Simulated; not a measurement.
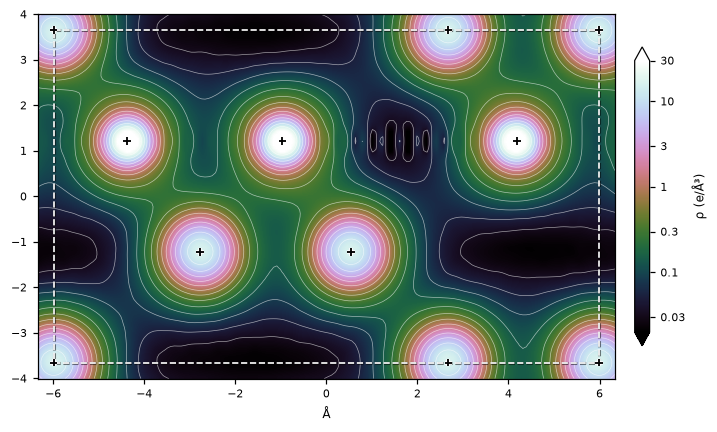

The valence pseudo-density on a plane through atoms (crosses mark nuclei in the plane).

The calculation used DFT PBE, scalar-relativistic, plane waves, PAW.

Candidates:
A. CdO$_{3}$, a = 4.35 Å, b = 3.86 Å, c = 7.64 Å, α = 90.00°, β = 104.25°, γ = 90.00°. Space group P2₁/m; a generated structure, not necessarily the stable one.
B. Sn$_{2}$C, a = 3.56 Å, b = 3.56 Å, c = 11.86 Å, α = 90.00°, β = 90.00°, γ = 120.00°. Space group P6₃mc; a generated structure, not necessarily the stable one.
C. Sn$_{4}$Ge$_{3}$, a = 4.22 Å, b = 4.22 Å, c = 11.98 Å, α = 90.00°, β = 90.00°, γ = 120.00°. Space group P-3m1; a generated structure, not necessarily the stable one.

Which candidate gave the map?

Answer. Candidate C: Sn$_{4}$Ge$_{3}$ on the (110) plane of the conventional cell, which holds Sn and Ge. Sn–Ge (2.86 Å): the density is about 0.28 e/Å³ at the midpoint. Sn–Sn (3.24 Å): ρ at the midpoint is about 0.17 e/Å³.

Cost: 3 timed runs behind this (PBE single point; inputs of 6 to 8 atoms) needed 89 s to 3.1 min of wall time each, on one thread of AMD EPYC 9R45 (Zen 5) or Intel Xeon Platinum 8259CL (Skylake/Cascade Lake). The hosts were shared with other jobs. The program was a development build.
